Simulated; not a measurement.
# TmAu (Pm-3m): from the cell to its phonons

Aim: the vibrations of TmAu (Pm-3m), their spectra, and whether the structure is stable.

Method: DFT LDA, scalar-relativistic, plane waves, PAW.

In doubt: a part-filled 4f shell, where there is one, can sit in one of many states (steps 2, 3, 4, 6, 7), so energies may not be the lowest and differences between runs may mislead; derivatives with an open 4f shell can jump between states (steps 2, 3, 4, 6, 7), which bears on forces and vibrations.

## (1) Starting point

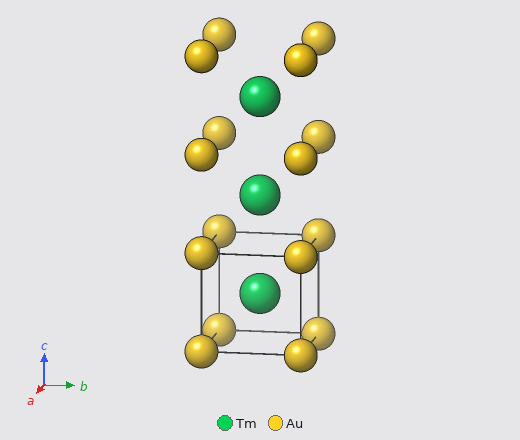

The starting structure, seen slightly off an axis (thulium green, gold yellow). 1×1×3 cells are drawn. Some periodic images of atoms are drawn too.

## (2) A magnetic order at the starting cell, 2 atoms

Phonons depend on the magnetic state, so simple orders are compared first, at the starting cell. This run starts ferromagnetic.

input.yaml reads:

```yaml
crystal:
  lattice:
    - [3.516, 0.0, 0.0]
    - [0.0, 3.516, 0.0]
    - [0.0, 0.0, 3.516]
  atoms:
    - { symbol: Tm, position: [0.5, 0.5, 0.5], spin: 2.0 }
    - { symbol: Au, position: [0.0, 0.0, 0.0] }
kpoints:
  mp_grid: { grid: [8, 8, 8] }
hamiltonian:
  xc: lda
scf:
  occupations: { method: gaussian, width: 0.05 }
  max_iter: 100
output:
  forces: true
  stress: true
  eigenvalues: true
  populations: true
magnetization:
  spin_polarized: true
```

Run with:

```console
> dft run input.yaml --threads 8 --pin off --max-ram 14336MiB --backend cpu --events-out ev --progress --plain --runs-dir out
```

Numbers of over 12 decimals in the logs are rounded to 6 here.

The log of the run:

```text
[...]
k-point 2 ↑: bands = [... 17 lower, 15.5721, 15.6619, 15.6926, 15.6926, 17.5308, 18.2521, 20.2780, 20.2780, ... 2 higher]
  k-point 34 ↓: bands = [... 17 lower, 16.4307, 16.4307, 16.4307, 16.6269, 16.6269, 16.6269, 17.7603, 24.6456, ... 2 higher]
--- Löwdin populations: 2 sites ---
  site symbol       q [e]    m [muB]
     0     Tm     23.4648     1.2831
     1     Au     18.4222    -0.0043
  spilling = 0.002691 (of n_electrons = 42.000000)
[key lines of the parts left out:]
SCF converged after 20 iterations
Magnetization: 1.2768 μB (21.6384 up, 20.3616 down)
Free energy (F): -25548.891680 eV
Fermi energy:    16.609137 eV
P = ⅓ Tr σ = -2.1145 GPa (-21.145 kbar)
```

Wall time 3.6 s (8 threads of Intel Xeon Platinum 8488C (Sapphire Rapids), shared host); peak memory 0.47 GiB; 20 s of CPU time.

Numbers from this step:

* magnetization: 1.277 μB
* absolute magnetization: 1.330 μB
* site moments: 1.300, -0.01337 μB
* pressure: -2.115 GPa
* volume per atom: 21.73 Å³
* gap on the k-mesh: 0 eV

The cell carries a net spin moment of 1.28 μB and an absolute one of 1.33 μB.

## (3) A magnetic order at the starting cell, 4 atoms

Phonons depend on the magnetic state, so simple orders are compared first, at the starting cell. This run starts antiferromagnetic, q = (0.5, 0.5, 0.5).

System of this step: TmAu (Pm-3m). It takes space group Pm-3m (No. 221, cubic). Conventional cell: a = 3.516 Å, b = 3.516 Å, c = 3.516 Å, α = 90.00°, β = 90.00°, γ = 90.00°. Nearest to Tm lie 8 Au at 3.04 Å. Au has 8 Tm at 3.04 Å nearest. Farther neighbours are not listed.

input.yaml, the sections that differ from step 2:

```yaml
crystal:
  lattice:
    - [3.516, 3.516, 0.0]
    - [3.516, 0.0, 3.516]
    - [3.516, 0.0, -3.516]
  atoms:
    - { symbol: Tm, position: [0.5, 0.25, 0.75], spin: 2.0 }
    - { symbol: Tm, position: [0.5, 0.75, 0.25], spin: -2.0 }
    - { symbol: Au, position: [0.0, 0.0, 0.0] }
    - { symbol: Au, position: [0.0, 0.5, 0.5] }
# kpoints, hamiltonian, scf, output, magnetization: as in step 2
```

The log of the run:

```text
[...]
Crystal: 4 atoms, lattice volume = 86.931 Å³
Basis set: ecut = 420 eV, 1687 PW (Γ)
Bands: 53, of which v1, the nominal top of the filled ones, is band 42 counted from 1 (41 counted from 0)
Symmetry: 48 space group operations
[...]
k-points: 29 of 512
[...]
Starting moments: Σ|m| = 4 μB on 2 of 4 sites
[...]
k-point 28 ↓: bands = [... 38 lower, 16.4815, 16.5201, 16.5201, 16.6298, 16.6298, 16.6658, 18.6636, 18.6636, ... 7 higher]
--- Löwdin populations: 4 sites ---
  site symbol       q [e]    m [muB]
     0     Tm     23.4721     1.2635
     1     Tm     23.4721    -1.2635
     2     Au     18.4143     0.0000
     3     Au     18.4143     0.0000
  spilling = 0.002703 (of n_electrons = 84.000000)
[key lines of the parts left out:]
SCF converged after 56 iterations
Magnetization: 0.0000 μB (42.0000 up, 42.0000 down)
Free energy (F): -51097.791386 eV
Fermi energy:    16.640445 eV
P = ⅓ Tr σ = -2.3811 GPa (-23.811 kbar)
```

Run time: 51 s. Hardware: 8 threads; peak memory 1.4 GiB.

The cell carries a net spin moment of 0.00 μB and an absolute one of 2.63 μB, so the moments cancel.

## (4) A magnetic order at the starting cell, 4 atoms (run 2)

Phonons depend on the magnetic state, so simple orders are compared first, at the starting cell. This run starts antiferromagnetic, q = (0, 0, 0.5).

input.yaml, the sections that differ from step 3:

```yaml
crystal:
  lattice:
    - [3.516, 0.0, 0.0]
    - [0.0, 3.516, 0.0]
    - [0.0, 0.0, 7.032]
  atoms:
    - { symbol: Tm, position: [0.5, 0.5, 0.25], spin: 2.0 }
    - { symbol: Tm, position: [0.5, 0.5, 0.75], spin: -2.0 }
    - { symbol: Au, position: [0.0, 0.0, 0.0] }
    - { symbol: Au, position: [0.0, 0.0, 0.5] }
kpoints:
  mp_grid: { grid: [8, 8, 4] }
# hamiltonian, scf, output, magnetization: as in step 3
```

The log of the run:

```text
[...]
Crystal: 4 atoms, lattice volume = 86.931 Å³
Basis set: ecut = 420 eV, 1699 PW (Γ)
Bands: 53, of which v1, the nominal top of the filled ones, is band 42 counted from 1 (41 counted from 0)
Symmetry: 16 space group operations
[...]
k-points: 45 of 256
[...]
Starting moments: Σ|m| = 4 μB on 2 of 4 sites
[...]
k-point 44 ↓: bands = [... 38 lower, 16.3881, 16.3881, 16.4330, 16.4330, 16.4602, 16.6393, 16.7956, 16.7956, ... 7 higher]
--- Löwdin populations: 4 sites ---
  site symbol       q [e]    m [muB]
     0     Tm     23.4651     1.2588
     1     Tm     23.4651    -1.2588
     2     Au     18.4229     0.0000
     3     Au     18.4229     0.0000
  spilling = 0.002666 (of n_electrons = 84.000000)
[key lines of the parts left out:]
SCF converged after 41 iterations
Magnetization: 0.0000 μB (42.0000 up, 42.0000 down)
Free energy (F): -51097.791475 eV
Fermi energy:    16.608535 eV
P = ⅓ Tr σ = -2.2074 GPa (-22.074 kbar)
```

The job ended after 62 s (8 threads; peak memory 2.3 GiB).

The cell carries a net spin moment of 0.00 μB and an absolute one of 2.65 μB, so the moments cancel.

## (5) The orders compared

An antiferromagnetic start is carried into the relaxation if it ends more than 3 meV per atom below the ferromagnetic start.

This step gave:

* start carried on: ferromagnetic

Orders, by row:

| starting order | atoms | energy from the first start (meV/atom) | largest moment (μB) | gap on mesh (eV) | net moment of the cell (μB) | order kept |
| --- | --- | --- | --- | --- | --- | --- |
| ferromagnetic | 2 | 0 | 1.3 | 0 | 1.28 | yes |
| antiferromagnetic, q = (0.5, 0.5, 0.5) | 4 | -2.4 | 1.3 | 0 | 0 | yes |
| antiferromagnetic, q = (0, 0, 0.5) | 4 | -2.8 | 1.3 | 0 | 0 | yes |

The start carried on is the ferromagnetic one.

## (6) Bringing the structure to rest

Harmonic phonons are second derivatives at a point where the forces vanish, and they are wanted at zero stress, so atoms and cell are relaxed first.

System of this step: TmAu (Pm-3m). Symmetry: Pm-3m, No. 221, cubic system. The conventional cell has a = 3.516 Å, b = 3.516 Å, c = 3.516 Å, α = 90.00°, β = 90.00°, γ = 90.00°. Tm has 8 Au at 3.04 Å nearest. Nearest to Au lie 8 Tm at 3.04 Å. Farther neighbours are not listed.

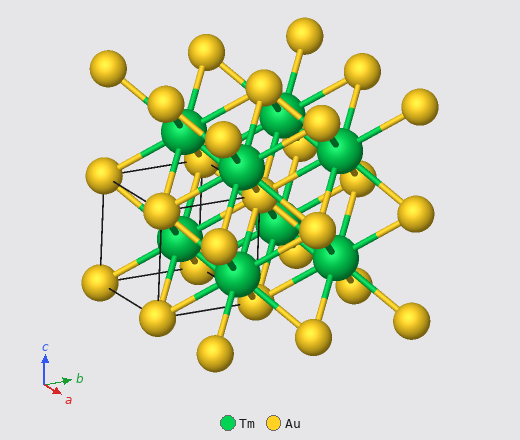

The cell of this step (thulium green, gold yellow). 2×2×2 cells are drawn. Some periodic images of atoms are drawn too.

input.yaml reads:

```yaml
crystal:
  lattice:
    - [3.516, 0.0, 0.0]
    - [0.0, 3.516, 0.0]
    - [0.0, 0.0, 3.516]
  atoms:
    - { symbol: Tm, position: [0.5, 0.5, 0.5], spin: 1.37 }
    - { symbol: Au, position: [0.0, 0.0, 0.0] }
kpoints:
  mp_grid: { grid: [12, 12, 12] }
hamiltonian:
  xc: lda
scf:
  occupations: { method: gaussian, width: 0.1 }
output:
  forces: true
  stress: true
  eigenvalues: true
  populations: true
  write_density: true
  write_potential: true
  elf: true
  volumetric_format: npy
magnetization:
  spin_polarized: true
relax:
  adjacent_minimum: "off"
  f_tol: 0.005
  max_steps: 80
  cell: { stress_tol: 0.05 }
```

The log of the run:

```text
Warning: where an SCF of this run starts from atoms to list the orders of its open shells, Tm (site 0, from 0) starts with 1.50 μB on its 4f shell, in the place of the 1.37 μB that the deck gives it: an open f shell starts with all that it can hold by Hund's first rule. To start from spheres of the given moment, type scf.initial_density.shell_occupations: []
[...]
Crystal: 2 atoms, lattice volume = 43.466 Å³
Basis set: ecut = 420 eV, 847 PW (Γ)
Bands: 27, of which v1, the nominal top of the filled ones, is band 21 counted from 1 (20 counted from 0)
Symmetry: 48 space group operations
[...]
k-points: 84 of 1728
[...]
Starting moments: Σ|m| = 1.37 μB on 1 of 2 sites
[...]
SCF iter   1: F=—  HF=-25561.390149 eV  |F-HF|=—  |Δ(HF+E_count)|=         —  Δρ=2.26e-1 (↑1.84e-1 ↓2.26e-1)  dr2=1.31e2  dr2_m=1.28e0  M=0.881 μB ∫|m|=0.904 μB  β_m=0.30  ethr=3.10e-3  ⟨swp⟩=4.6  Hψ=20672  notcnv=0
[...]
SCF iter  13: F=-25548.918374 eV  HF=-25548.918374 eV  |F-HF|=3.16e-8  |Δ(HF+E_count)|=   7.42e-9  Δρ=8.28e-6 (↑1.20e-6 ↓8.28e-6)  dr2=2.35e-8  dr2_m=6.33e-9  M=1.296 μB ∫|m|=1.312 μB  ethr=3.30e-11  ⟨swp⟩=14.6  Hψ=44026  notcnv=0
SCF 1 converged in 13 iterations: F = -25548.918374 eV  dr2 = 2.35e-8
[...]
relax step   1: F+E_penalty+E_count = -25548.91837371 eV  Δ(F+E_penalty+E_count) = +0.000e0 eV  max|allowed force component| = 3.471e-29 eV/Å  Δτ_max = 0.0000 Å  P = -2.268 GPa  Ω = 43.466 Å³  (13 SCF iters, dr2 threshold 1.00e-7 eV, accepted)
Crystal: 2 atoms, lattice volume = 41.320 Å³
Basis set: ecut = 420 eV, 799 PW (Γ)
[...]
SCF iter  12: F=-25548.921296 eV  HF=-25548.921296 eV  |F-HF|=1.75e-9  |Δ(HF+E_count)|=   8.72e-9  Δρ=2.58e-6 (↑2.11e-7 ↓2.58e-6)  dr2=1.76e-9  dr2_m=6.66e-10  M=1.303 μB ∫|m|=1.313 μB  ethr=3.23e-11  ⟨swp⟩=11.6  Hψ=37601  notcnv=0
SCF 2 converged in 12 iterations: F = -25548.921296 eV  dr2 = 1.76e-9
relax step   2: F+E_penalty+E_count = -25548.92129555 eV  Δ(F+E_penalty+E_count) = -2.922e-3 eV  max|allowed force component| = 4.470e-29 eV/Å  Δτ_max = 0.0000 Å  P = +2.164 GPa  Ω = 41.320 Å³  energy of the carried Pulay correction = +7.411e-4 eV  (12 SCF iters, dr2 threshold 2.00e-7 eV, accepted)
Crystal: 2 atoms, lattice volume = 42.341 Å³
[...]
SCF iter  10: F=-25548.927309 eV  HF=-25548.927309 eV  |F-HF|=5.41e-9  |Δ(HF+E_count)|=   1.09e-8  Δρ=2.81e-6 (↑1.34e-6 ↓2.81e-6)  dr2=3.58e-9  dr2_m=8.82e-10  M=1.300 μB ∫|m|=1.313 μB  ethr=1.69e-10  ⟨swp⟩=11.6  Hψ=42812  notcnv=0
SCF 3 converged in 10 iterations: F = -25548.927309 eV  dr2 = 3.58e-9
relax step   3: F+E_penalty+E_count = -25548.92730864 eV  Δ(F+E_penalty+E_count) = -6.013e-3 eV  max|allowed force component| = 5.062e-30 eV/Å  Δτ_max = 0.0000 Å  P = -0.110 GPa  Ω = 42.341 Å³  energy of the carried Pulay correction = +3.839e-4 eV  (10 SCF iters, dr2 threshold 2.00e-7 eV, accepted)
[...]
relax step   4: F+E_penalty+E_count = -25548.92734442 eV  Δ(F+E_penalty+E_count) = -3.578e-5 eV  max|allowed force component| = 3.839e-29 eV/Å  Δτ_max = 0.0000 Å  P = -0.005 GPa  Ω = 42.290 Å³  energy of the carried Pulay correction = +4.014e-4 eV  (9 SCF iters, dr2 threshold 3.04e-8 eV, accepted)
[...]
SCF iter  10: F=-25548.926936 eV  HF=-25548.926936 eV  |F-HF|=3.64e-12  |Δ(HF+E_count)|=  3.64e-12  Δρ=1.09e-8 (↑1.09e-8 ↓9.62e-9)  dr2=9.55e-14  dr2_m=3.74e-16  M=1.300 μB ∫|m|=1.313 μB  ethr=1.00e-12  ⟨swp⟩=6.3  Hψ=26613  notcnv=0
SCF 5 converged in 10 iterations: F = -25548.926936 eV  dr2 = 9.55e-14
relax step   5: F+E_penalty+E_count = -25548.92693633 eV  Δ(F+E_penalty+E_count) = +4.081e-4 eV  max|allowed force component| = 3.681e-30 eV/Å  Δτ_max = 0.0000 Å  P = -0.007 GPa  Ω = 42.290 Å³  stress off target by 7.16e-3 GPa  SCF on the basis re-selected at this cell (its energy is not comparable with the rows above)  (10 SCF iters)
basis re-selected at this cell: Δ(F+E_penalty+E_count) = +4.081e-4 eV, ΔP = -0.002 GPa vs the last step (what re-selecting the basis moved, of the pressure what is left beyond the Pulay correction that the steps carried, after the strain that the cell walked since its last selection, with what the two solves' SCF thresholds leave and, on support functions, any second-order correction that the steps lacked; it is no m [...]
SCF converged after 10 iterations
Magnetization: 1.3003 μB (21.6501 up, 20.3499 down)
Absolute magnetization: 1.3110 μB (∫|ρ↑−ρ↓|, with the PAW one-centre terms)
[...]
Per-site moments (μB) at R_I (Å): [(1.303060, 1.244613), (-0.00338865, 1.244613)]
Free energy (F): -25548.926936 eV
[...]
Internal energy: -25548.851496 eV  (E = F + TS)
E sigma→0 (E₀):  -25548.889216 eV
Entropy (-TS):   -0.075440 eV (-37.720 meV/atom)
Fermi energy:    17.193588 eV
[...]
--- Stress (GPa, compression-positive) ---
       -0.007162       0.000000      -0.000000
        0.000000      -0.007162      -0.000000
       -0.000000      -0.000000      -0.007162
  P = ⅓ Tr σ = -0.0072 GPa (-0.072 kbar)
--- Band table (eV; the first three rows and the last of 168) ---
  k-point 0 ↑: bands = [... 17 lower, 16.1844, 16.1844, 16.1844, 16.2147, 19.2944, 19.2944, 23.8283, 23.8283, ... 2 higher]
  k-point 1 ↑: bands = [... 17 lower, 16.1750, 16.1908, 16.1908, 16.2203, 19.2270, 19.2650, 22.7007, 22.7007, ... 2 higher]
  k-point 2 ↑: bands = [... 17 lower, 16.1496, 16.2090, 16.2090, 16.2360, 18.9841, 19.0414, 21.7044, 21.7044, ... 2 higher]
  k-point 83 ↓: bands = [... 17 lower, 17.0086, 17.0086, 17.0086, 17.1940, 17.1940, 17.1940, 18.4381, 25.3790, ... 2 higher]
--- Relaxed structure (4 steps of the walk, 4 accepted, 1 SCFs on fresh bases) ---
  F+E_penalty+E_count = -25548.92693633 eV   max|allowed force component| = 3.681e-30 eV/Å   (the final SCF, on the basis selected at the relaxed cell)
  cell:  # Å, volume = 42.2901 Å³
    - [3.484012, 0, 0]
    - [0, 3.484012, 0.0]
    - [0, 0.0, 3.484012]
  atoms:
    - { symbol: Tm, position: [0.500000, 0.500000, 0.500000] }
    - { symbol: Au, position: [0, 0, 0] }
--- Löwdin populations: 2 sites ---
  site symbol       q [e]    m [muB]
     0     Tm     23.4998     1.2993
     1     Au     18.3924     0.0053
  spilling = 0.002568 (of n_electrons = 42.000000)
```

Wall time 13 s (8 threads); peak memory 0.62 GiB; 79 s of CPU time.

The steps of the relaxation:

| step | energy less that of the first step (eV) | largest force component (eV/Å) | pressure (GPa) | volume (Å³) |
| --- | --- | --- | --- | --- |
| 1 | 0.0000 | 0.0000 | -2.27 | 43.47 |
| 2 | -0.0029 | 0.0000 | 2.16 | 41.32 |
| 3 | -0.0089 | 0.0000 | -0.11 | 42.34 |
| 4 | -0.0090 | 0.0000 | -0.01 | 42.29 |
| 5* | -0.0086 | 0.0000 | -0.01 | 42.29 |

Relaxation steps marked * repeat the geometry before them on a plane-wave basis chosen anew for their cell, so energy and pressure can jump there.

Forces are held to the 48 operations that the run works with; a distortion that breaks them can't arise in this run.

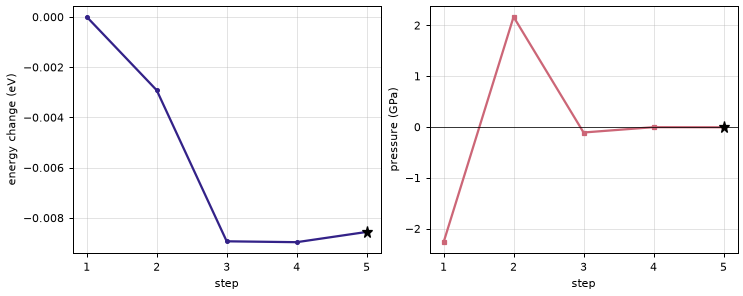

Energy and pressure along the relaxation. Stars mark steps on a basis chosen anew.

| conventional cell, symmetrised | before | after | change |
| --- | --- | --- | --- |
| a (Å) | 3.516 | 3.484 | -0.9 % |
| b (Å) | 3.516 | 3.484 | -0.9 % |
| c (Å) | 3.516 | 3.484 | -0.9 % |
| volume (Å³/atom) | 21.73 | 21.15 | -2.7 % |

Final coordinates:

```cif
data_structure
_symmetry_space_group_name_H-M 'P 1'
_symmetry_Int_Tables_number 1
_cell_length_a 3.4840
_cell_length_b 3.4840
_cell_length_c 3.4840
_cell_angle_alpha 90.000
_cell_angle_beta 90.000
_cell_angle_gamma 90.000
_cell_volume 42.29
loop_
_atom_site_label
_atom_site_type_symbol
_atom_site_fract_x
_atom_site_fract_y
_atom_site_fract_z
_atom_site_occupancy
Tm1 Tm 0.50000 0.50000 0.50000 1
Au2 Au 0.00000 0.00000 0.00000 1
```

Numbers from this step:

```yaml
magnetization: 1.300 μB
absolute_magnetization: 1.311 μB
site_moments: 1.303, -0.003389 μB
pressure: -0.007162 GPa
volume_per_atom: 21.15 Å³
```

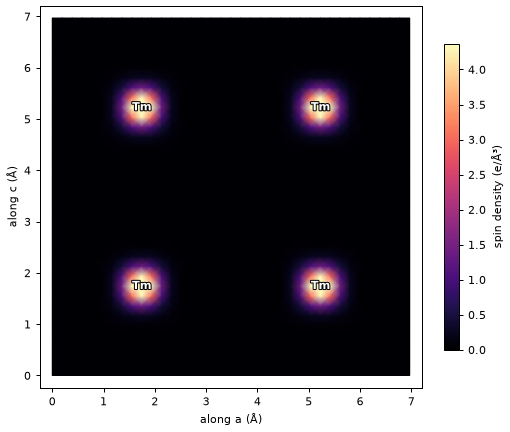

Spin density in the ac plane at fractional y = 0.500, with atoms of Tm within 0.2 Å of it.

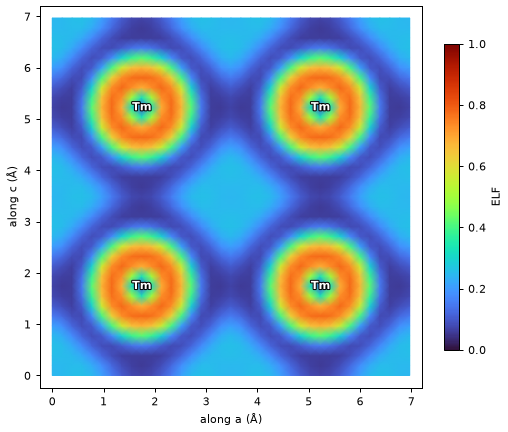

ELF in the ac plane at fractional y = 0.500, with atoms of Tm within 0.2 Å of it. It is the smooth field of the valence electrons, not physical close to the nuclei.

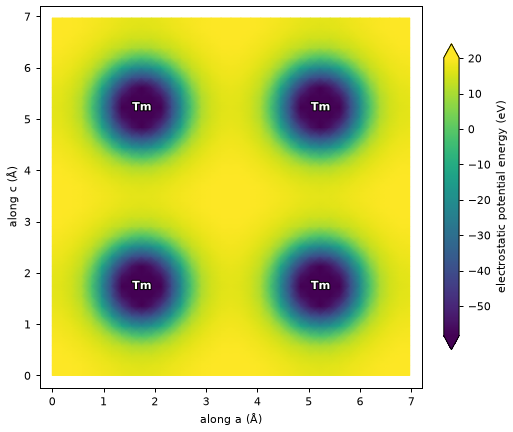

Electrostatic potential energy in the ac plane at fractional y = 0.500, with atoms of Tm within 0.2 Å of it. With pseudopotentials it is smooth inside the atoms' cores, unlike the true potential.

In this step the volume went from 21.73 to 21.15 Å³/atom.

## (7) Relaxing to small forces for the phonons

Phonons need a cell at rest on their own settings, so the relaxation is repeated with tight tolerances on forces and stress, using the mesh and the filling of the phonon run that follows.

input.yaml reads:

```yaml
crystal:
  lattice:
    - [3.4840120004, 0.0, 0.0]
    - [0.0, 3.4840120004, 0.0]
    - [0.0, 0.0, 3.4840120004]
  atoms:
    - { symbol: Tm, position: [0.5, 0.5, 0.5], spin: 1.43 }
    - { symbol: Au, position: [0.0, 0.0, 0.0] }
kpoints:
  mp_grid: { grid: [12, 12, 12] }
hamiltonian:
  xc: lda
scf:
  occupations: { method: gaussian, width: 0.15 }
output:
  forces: true
  stress: true
  eigenvalues: true
  populations: true
magnetization:
  spin_polarized: true
relax:
  adjacent_minimum: "off"
  f_tol: 0.001
  max_steps: 60
  cell: { stress_tol: 0.01 }
```

The log of the run:

```text
[...]
Crystal: 2 atoms, lattice volume = 42.290 Å³
Basis set: ecut = 420 eV, 799 PW (Γ)
Bands: 27, of which v1, the nominal top of the filled ones, is band 21 counted from 1 (20 counted from 0)
Symmetry: 48 space group operations
[...]
k-points: 84 of 1728
[...]
cell:  # Å, volume = 42.3193 Å³
    - [3.484812, 0, 0]
    - [0, 3.484812, 0]
    - [0, 0, 3.484812]
  atoms:
    - { symbol: Tm, position: [0.5, 0.5, 0.5] }
    - { symbol: Au, position: [0, 0, 0] }
--- Löwdin populations: 2 sites ---
  site symbol       q [e]    m [muB]
     0     Tm     23.5000     1.3013
     1     Au     18.3925     0.0062
  spilling = 0.002559 (of n_electrons = 42.000000)
[key lines of the parts left out:]
SCF converged after 10 iterations
Magnetization: 1.3039 μB (21.6519 up, 20.3481 down)
Free energy (F): -25548.970660 eV
Fermi energy:    17.187758 eV
P = ⅓ Tr σ = -0.0003 GPa (-0.003 kbar)
```

Run time: 9.8 s. Hardware: 8 threads; peak memory 0.59 GiB; 61 s of CPU time.

Little changed from the start: no atom moved by 0.005 Å and no cell edge by 0.1 %.

This step gave:

```yaml
magnetization: 1.304 μB
absolute_magnetization: 1.310 μB
site_moments: 1.304, -0.001896 μB
pressure: -3.03e-4 GPa
volume_per_atom: 21.16 Å³
```

The forces vanish by symmetry and the pressure is 0.000 GPa, within the tolerances set. The cell now holds 21.16 Å³/atom.

(Part 1 of 2 ends here.)

[Logs are printed without paths, hosts, clocks, repeated set-up lines and the standing remarks that a program may print on its own settings, such as how far it seeks lower states.]

[Hosts, paths, dates, database ids (printed as entryN), source tags and the programs' standing remarks are cut or masked in the printed files.]
